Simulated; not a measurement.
**CH₄B+ (singlet): correlated methods under varied settings**

What do other methods and options give for CH₄B+ (singlet) at this geometry, and how long do they take?

Program: an electronic-structure code, Gaussian basis. Level of theory: the settings change from run to run. These are calculated values, not measurements.

19 further runs of the same task are left out: 10 that didn't finish, 9 set aside as unsound or not needed. Runs told in other sessions of the task aren't counted.

## 1. What is computed

The geometry is a PBE0/def2-TZVP stationary point (not a proven minimum) of the parent state, kept for this charge and spin.

6 atoms, charge 1, spin multiplicity 1.

Atoms are counted from 1 here; the program's logs count them from 0.

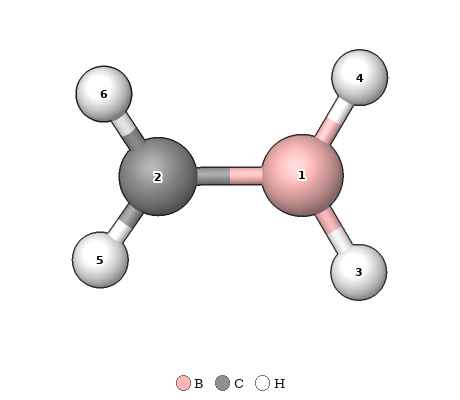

The geometry (boron pink, carbon grey, hydrogen white); atoms are numbered from 1 in the order of the file.

## 2. MP2 on UHF/cc-pVDZ

The input, in.yaml:

```yaml
crystal:
  periodic: [false, false, false]
  atoms:
    - {symbol: B, position_ang: [0.000000, 0.000000, 0.794931]}
    - {symbol: C, position_ang: [0.000000, 0.000000, -0.728406]}
    - {symbol: H, position_ang: [0.072011, 1.031163, 1.398445]}
    - {symbol: H, position_ang: [-0.072010, -1.031163, 1.398445]}
    - {symbol: H, position_ang: [-0.081830, 0.907428, -1.321721]}
    - {symbol: H, position_ang: [0.081830, -0.907428, -1.321721]}
basis:
  gaussian: {orbitals: cc-pVDZ}
total_charge: 1
magnetization: {spin_polarized: true, initial_magnetization: 0}
correlation: {method: mp2, electrons: valence}
output: {forces: true}
```

Launch:

```bash
dft run in.yaml --threads 1 --pin off --events-out ev --progress --plain --max-ram 2393MiB
```

Standard output:

```text
Functional definition: HF
  name "HF"
  cite "Fock, Z. Phys. 61, 126 (1930) doi:10.1007/BF01340294"
  parent pbe
  exchange = exact_x
  correlation = 0
436 factors; integrals over basis functions are off by at most 9.6e-4 eV
mean field evaluation 1: about -1753.5943 eV, gradient 1.1e1 eV
mean field evaluation 2: about -1753.5932 eV, gradient 1.1e1 eV
mean field evaluation 4: about -1754.5156 eV, gradient 8.2e-1 eV
mean field evaluation 8: about -1754.5447 eV, gradient 2.5e-4 eV
mean field evaluation 16: about -1753.1370 eV, gradient 5.7e0 eV
mean field -1754.54459296 eV, -64.4783245184 hartree, gradient 2.5e-6 eV, S^2 0.000000; 3 other end points of the search recorded, 0 dependent functions left out
2 core orbitals not correlated: weight in the atoms' cores, before any rotation towards them, 1.000 or more for the frozen orbitals, at most 0.000 for the correlated occupied ones
reference -1754.54459296 eV, -64.4783245184 hartree; 5, 5 occupied and 41, 41 virtual orbitals, 436 factors
second order -4.73744306 eV of doubles, -0.00000000 eV of singles
the calculation of the forces begins
Total energy: -1759.28203603 eV, -64.6524223398 hartree
Atom 0 at     0.000000     0.000000     0.794931 Å, force    -0.000000     0.000000     4.597696 eV/Å
Atom 1 at     0.000000     0.000000    -0.728406 Å, force     0.000000     0.000000    -3.387271 eV/Å
Atom 2 at     0.072011     1.031163     1.398445 Å, force     0.319598     0.013042    -0.268273 eV/Å
Atom 3 at    -0.072010    -1.031163     1.398445 Å, force    -0.319598    -0.013042    -0.268273 eV/Å
Atom 4 at    -0.081830     0.907428    -1.321721 Å, force    -0.403250     0.455852    -0.336939 eV/Å
Atom 5 at     0.081830    -0.907428    -1.321721 Å, force     0.403250    -0.455852    -0.336939 eV/Å
Dipole moment:     0.000000     0.000000    -0.532964 e Å
```

It took 0.57 s on 1 thread of Intel Xeon at 2.80GHz, shared host.

From the report: ⟨S²⟩ of the determinant 0.000 (pure singlet: 0.00).

## 3. CCSD(T) on UHF/cc-pVDZ

in.yaml: that of step 2 with these lines changed.

```diff
@@ -13,3 +13,3 @@
 magnetization: {spin_polarized: true, initial_magnetization: 0}
-correlation: {method: mp2, electrons: valence}
+correlation: {method: ccsd_t, electrons: valence}
 output: {forces: true}
```

Launched as before.

Standard output (excerpt; [...] marks lines left out):

```text
Functional definition: HF
  name "HF"
  cite "Fock, Z. Phys. 61, 126 (1930) doi:10.1007/BF01340294"
  parent pbe
[...]
436 factors; integrals over basis functions are off by at most 9.6e-4 eV
[...]
mean field -1754.54459296 eV, -64.4783245184 hartree, gradient 2.5e-6 eV, S^2 0.000000; 6 other end points of the search recorded, 0 dependent functions left out
determinant -1754.54459296 eV, -64.4783245184 hartree, with singles and doubles -1760.35637055 eV, -64.6919034052 hartree
determinant -1752.51910132 eV, -64.4038890736 hartree, with singles and doubles -1758.43817375 eV, -64.6214109733 hartree
determinant -1751.55171125 eV, -64.3683381441 hartree, with singles and doubles -1757.52585118 eV, -64.5878837371 hartree
[...]
second order -4.73744306 eV of doubles, -0.00000000 eV of singles
cycle   1  -5.81166515 eV  change    1.1e-4 eV  update   2.0e-3
[...]
cycle  11  -5.81275308 eV  change   -6.9e-7 eV  update   3.7e-7
perturbative correction -0.10282419 eV, -0.0037787192 hartree
[...]
Total energy: -1760.46017023 eV, -64.6957179732 hartree
Atom 0 at     0.000000     0.000000     0.794931 Å, force    -0.000000     0.000000     4.439350 eV/Å
Atom 1 at     0.000000     0.000000    -0.728406 Å, force    -0.000000     0.000000    -3.211329 eV/Å
Atom 2 at     0.072011     1.031163     1.398445 Å, force     0.376139     0.122699    -0.185787 eV/Å
Atom 3 at    -0.072010    -1.031163     1.398445 Å, force    -0.376139    -0.122699    -0.185787 eV/Å
Atom 4 at    -0.081830     0.907428    -1.321721 Å, force    -0.470174     0.581985    -0.428223 eV/Å
Atom 5 at     0.081830    -0.907428    -1.321721 Å, force     0.470174    -0.581985    -0.428223 eV/Å
Dipole moment:    -0.000000     0.000000    -0.514779 e Å
```

It took 4.9 s on 1 thread of Intel Xeon at 2.80GHz, shared host.

From the report: ⟨S²⟩ of the determinant 0.000 (pure singlet: 0.00); correlation -5.9156 eV; T1 0.016; largest double amplitude 0.05.

## 4. CCSD(T) on UHF/def2-mTZVP

in.yaml: that of step 3 with these lines changed.

```diff
@@ -10,6 +10,6 @@
 basis:
-  gaussian: {orbitals: cc-pVDZ}
+  gaussian: {orbitals: def2-mTZVP, fitting: {mean_field: def2-universal-jkfit}}
 total_charge: 1
 magnetization: {spin_polarized: true, initial_magnetization: 0}
-correlation: {method: ccsd_t, electrons: valence}
-output: {forces: true}
+correlation: {method: ccsd_t, electrons: outside_noble_gas}
+accuracy: high
```

Same command.

Standard output (excerpt; [...] marks lines left out):

```text
Functional definition: HF
  name "HF"
  cite "Fock, Z. Phys. 61, 126 (1930) doi:10.1007/BF01340294"
  parent pbe
[...]
222 factors; integrals over basis functions are off by at most 4.0e-1 eV
[...]
mean field -1754.80806327 eV, -64.4880068736 hartree, gradient 1.1e-8 eV, S^2 0.000000; 6 other end points of the search recorded, 0 dependent functions left out
determinant -1754.80806327 eV, -64.4880068736 hartree, with singles and doubles -1760.14598017 eV, -64.6841717014 hartree
determinant -1752.70731638 eV, -64.4108058494 hartree, with singles and doubles -1758.30597658 eV, -64.6165528168 hartree
determinant -1751.79028280 eV, -64.3771054868 hartree, with singles and doubles -1757.34039125 eV, -64.5810682104 hartree
2 core orbitals not correlated: weight in the atoms' cores, before any rotation towards them, 1.000 or more for the frozen orbitals, at most 0.000 for the correlated occupied ones
reference -1754.80806327 eV, -64.4880068736 hartree; 5, 5 occupied and 43, 43 virtual orbitals, 222 factors
second order -4.40283334 eV of doubles, -0.00000000 eV of singles
cycle   1  -5.31477907 eV  change   -1.4e-1 eV  update   1.7e-2
[...]
cycle  26  -5.33052913 eV  change  -1.8e-10 eV  update  4.9e-10
perturbative correction -0.10956837 eV, -0.0040265634 hartree
Total energy: -1760.24816077 eV, -64.6879267694 hartree
```

Wall time 2.3 s (1 thread of Intel Xeon at 2.80GHz, shared host).

From the report: ⟨S²⟩ of the determinant 0.000 (pure singlet: 0.00); correlation -5.4401 eV; T1 0.019; largest double amplitude 0.05.

## 5. CCSD(T)/cc-pVDZ

in.yaml: that of step 4 with these lines changed.

```diff
@@ -10,6 +10,6 @@
 basis:
-  gaussian: {orbitals: def2-mTZVP, fitting: {mean_field: def2-universal-jkfit}}
+  gaussian: {orbitals: cc-pVDZ}
 total_charge: 1
 magnetization: {spin_polarized: true, initial_magnetization: 0}
-correlation: {method: ccsd_t, electrons: outside_noble_gas}
-accuracy: high
+hamiltonian: {xc: {name: PBE}, pseudopotentials: {relativity: scalar}}
+correlation: {method: ccsd_t, electrons: outside_noble_gas, diis_vectors: 2}
```

The command is unchanged.

Standard output (excerpt; [...] marks lines left out):

```text
Functional definition: PBE
  name "PBE"
  cite "Perdew, Burke & Ernzerhof, Phys. Rev. Lett. 77, 3865 (1996) doi:10.1103/PhysRevLett.77.3865"
  parent pbe
[...]
436 factors; integrals over basis functions are off by at most 9.6e-4 eV
[...]
mean field -1763.31645250 eV, -64.8006844104 hartree, gradient 2.7e-6 eV, S^2 0.167088; 8 other end points of the search recorded, 0 dependent functions left out
2 core orbitals not correlated: weight in the atoms' cores, before any rotation towards them, 1.000 or more for the frozen orbitals, at most 0.000 for the correlated occupied ones
reference -1754.18724307 eV, -64.4651921521 hartree; 5, 5 occupied and 41, 41 virtual orbitals, 436 factors
second order -5.20237907 eV of doubles, -0.38288049 eV of singles
cycle   1  -6.19018286 eV  change   -6.1e-1 eV  update   6.8e-2
[...]
cycle  26  -6.66380443 eV  change    3.5e-6 eV  update   3.1e-6
perturbative correction -0.12277293 eV, -0.0045118219 hartree
Total energy: -1760.97382043 eV, -64.7145942699 hartree
Relativity: scalar
```

Run time: 5.5 s. Hardware: 1 thread of Intel Xeon at 2.80GHz, shared host.

From the report: ⟨S²⟩ of the determinant 0.167 (pure singlet: 0.00); correlation -6.7866 eV; T1 0.097; largest double amplitude 0.06. The orbitals are Kohn-Sham ones, so correlation energy and T1 don't compare with those on Hartree-Fock orbitals.

## 6. CCSD(T) on UHF/cc-pVDZ

in.yaml: that of step 5 with these lines changed.

```diff
@@ -13,3 +13,3 @@
 magnetization: {spin_polarized: true, initial_magnetization: 0}
-hamiltonian: {xc: {name: PBE}, pseudopotentials: {relativity: scalar}}
-correlation: {method: ccsd_t, electrons: outside_noble_gas, diis_vectors: 2}
+correlation: {method: ccsd_t, electrons: outside_noble_gas}
+scf: {lower_state_search: off}
```

Launched as before.

Standard output (excerpt; [...] marks lines left out):

```text
Functional definition: HF
  name "HF"
  cite "Fock, Z. Phys. 61, 126 (1930) doi:10.1007/BF01340294"
  parent pbe
[...]
436 factors; integrals over basis functions are off by at most 9.6e-4 eV
[...]
mean field -1754.54459296 eV, -64.4783245184 hartree, gradient 2.5e-6 eV, S^2 0.000000; 0 other end points of the search recorded, 0 dependent functions left out
2 core orbitals not correlated: weight in the atoms' cores, before any rotation towards them, 1.000 or more for the frozen orbitals, at most 0.000 for the correlated occupied ones
reference -1754.54459296 eV, -64.4783245184 hartree; 5, 5 occupied and 41, 41 virtual orbitals, 436 factors
second order -4.73744306 eV of doubles, -0.00000000 eV of singles
cycle   1  -5.53474047 eV  change   -8.0e-1 eV  update   5.6e-2
[...]
cycle  12  -5.81275846 eV  change    2.6e-6 eV  update   5.8e-6
perturbative correction -0.10282437 eV, -0.0037787260 hartree
Total energy: -1760.46017580 eV, -64.6957181778 hartree
Checks for a lower state left out: stability, starts, cluster_reference, orbital_swaps, neighbouring_geometries, increment
```

Run time: 1.2 s. Hardware: 1 thread of Intel Xeon at 2.80GHz, shared host.

From the report: ⟨S²⟩ of the determinant 0.000 (pure singlet: 0.00); correlation -5.9156 eV; T1 0.016; largest double amplitude 0.05.

## 7. The runs in one table

Where basis and cores are those of an earlier RCCSDT(Q)/cc-pVDZ run (-1760.4838 eV), and the records show the same count of frozen orbitals and kind of state, the miss against it is given; a blank cell means that this couldn't be shown.

| level | correlated | functions | energy (eV) | from RCCSDT(Q) (meV) | time |
| --- | --- | --- | --- | --- | --- |
| MP2 on UHF/cc-pVDZ | valence | 48 | -1759.2820 | 1201.7 | 0.57 s |
| CCSD(T) on UHF/cc-pVDZ | valence | 48 | -1760.4602 | 23.6 | 4.9 s |
| CCSD(T) on UHF/def2-mTZVP | outside noble gas | 50 | -1760.2482 |  | 2.3 s |
| CCSD(T)/cc-pVDZ (on PBE orbitals, relativity set) | outside noble gas | 48 | -1760.9738 |  | 5.5 s |
| CCSD(T) on UHF/cc-pVDZ | outside noble gas | 48 | -1760.4602 | 23.6 | 1.2 s |

## 8. Outcome

| quantity | value |
| --- | --- |
| runs | 5 |
| quickest | MP2 on UHF/cc-pVDZ, 0.57 s |
| slowest | CCSD(T)/cc-pVDZ (on PBE orbitals, relativity set), 5.5 s |

In words: Total energies in different bases, with other cores or another treatment of relativity can't be set against each other. CCSD(T)/cc-pVDZ (on PBE orbitals, relativity set) took 10 times as long as MP2 on UHF/cc-pVDZ; the jobs differ in more than the method. Among the correlated runs with a miss given, it spans +24 to +1202 meV.
